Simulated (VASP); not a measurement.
**HfS2: band edges, masses and strain**

Wanted: where the band edges of HfS2 lie, how heavy the carriers are and how strain moves the gap. The start is a computed cell from the Materials Project.

Method: PBE; plane waves and PAW (Hf_pv, S), in the first sound run; inputs show where later runs differ, in VASP 6.6.1.

**1. The structure**

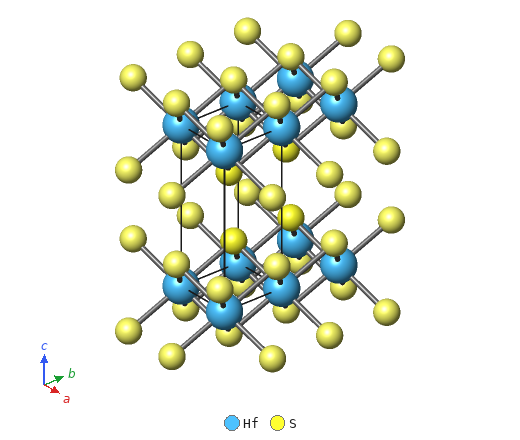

Start, viewed from a free direction; hafnium blue, sulfur yellow. 1×2×1 cells are drawn. Some periodic images of atoms are drawn too.

**2. Relaxation of the atoms**

The cell is kept as given; the atoms are relaxed first, so that no residual force shifts the band edges.

Contents of INCAR:

```
SYSTEM = HfS2
PREC = Accurate
ENCUT = 400
EDIFF = 1E-06
NELM = 100
ISMEAR = 0
SIGMA = 0.02
LREAL = .FALSE.
ALGO = Normal
GGA = PE
NBANDS = 17
LASPH = .TRUE.
LORBIT = 11
LWAVE = .FALSE.
LCHARG = .FALSE.
KPAR = 4
IBRION = 2
NSW = 40
ISIF = 2
EDIFFG = -0.005
```

Contents of POSCAR:

```
HfS2
1.0
    3.6396640000      0.0000000000      0.0000000000
   -1.8198320000      3.1520420000      0.0000000000
    0.0000000000      0.0000000000      6.0555620000
Hf S
1 2
Direct
    0.0000000000      0.0000000000      0.0000000000
    0.6666670000      0.3333330000      0.7639520000
    0.3333330000      0.6666670000      0.2360480000
```

Contents of KPOINTS:

```
Automatic mesh
0
Gamma
8 8 6
0 0 0
```

Potentials, in the order of the species: Hf_pv and S (PBE family, release 64).

Launch:

```
$ mpirun -np 4 vasp_std
```

Planned after this: bands on a dense mesh; effective masses; bands with spin-orbit coupling; effective masses with spin-orbit coupling; dielectric tensor, Born charges and zone-centre modes; bands on the mesh of the strain series; strained cell, atoms relaxed, strain hydrostatic -0.5 %; bands of the strained cell, strain hydrostatic -0.5 %; strained cell, atoms relaxed, strain hydrostatic 0.5 %; bands of the strained cell, strain hydrostatic 0.5 %; strained cell, atoms relaxed, strain along x -0.5 %; bands of the strained cell, strain along x -0.5 %; strained cell, atoms relaxed, strain along x 0.5 %; bands of the strained cell, strain along x 0.5 %; strained cell, atoms relaxed; bands of the strained cell; deformation of the gap; orbitals for bands with HSE06; bands with HSE06.

**Question.** What will these runs give for the gap, PBE; and gap, HSE06 without spin-orbit coupling?

In this P-3m1 structure, which need not be the stable phase, the PBE gap is 1.17 eV and indirect; the smallest direct gap is 1.94 eV. Spin-orbit coupling changes the gap by -0.06 eV. HSE06, on a coarser mesh, gives 1.98 eV, 0.81 eV more.

| Property | Result |
| --- | --- |
| gap, PBE | 1.17 eV |
| gap with spin-orbit coupling | 1.11 eV |
| gap, HSE06 without spin-orbit coupling | 1.98 eV |
| electron masses, over edge bands and x, y, z, with spin-orbit coupling | 0.33 to 1.8 electron masses |
| hole masses, over edge bands and x, y, z, with spin-orbit coupling | 0.25 to 4.3 electron masses |
| mean electronic dielectric constant | 8.07 |

The two step lengths give masses within 4 % of each other, so the edges are near parabolic along x, y and z; other directions were not tested. An edge lies off the Cartesian axes of reciprocal space, where x, y and z need not be principal axes, so masses along them can mix longitudinal and transverse values. Stretching all axes by 0.5 % moves the gap by +47 meV. Where a small direct gap sets a mass, a semilocal functional that makes the gap too small makes the mass too light; phonons, excitons and temperature are left out.

Measured cost of this study's runs, whether or not they are used above (VASP, HfS2, 3 atoms, cutoff 400 eV), all on 4 MPI ranks of Intel Xeon Platinum 8488C (Sapphire Rapids), shared host:

| run | level | k-mesh | runs | wall time |
| --- | --- | --- | --- | --- |
| relaxation of atoms | PBE | 8×8×6 | 9 | 24 to 63 s each |
| SCF and bands | PBE | 12×12×8 | 1 | 74 s |
| SCF and bands | PBE | 8×8×6 | 10 | 22 to 66 s each |
| SCF and bands | PBE, spin-orbit | 8×8×6 | 2 | 97 s to 2.4 min each |
| DFPT phonons and dielectric response | PBE | 12×12×8 | 1 | 13 min |
| SCF | PBE | 4×4×4 | 1 | 6 s |
| SCF and bands | HSE06 | 4×4×4 | 1 | 11 min |

[Lines on the potential files, build, host, timing and source positions are cut from VASP's logs without a mark.]

[Logs are printed without paths, hosts, clocks, repeated set-up lines and the standing remarks that a program may print on its own settings, such as how far it seeks lower states.]

[Hosts, paths, dates, database ids (printed as entryN), source tags and the programs' standing remarks are cut or masked in the printed files.]

[In band tables of VASP the shares of atoms and orbitals are scaled to a sum of 1 inside the atoms' spheres.]
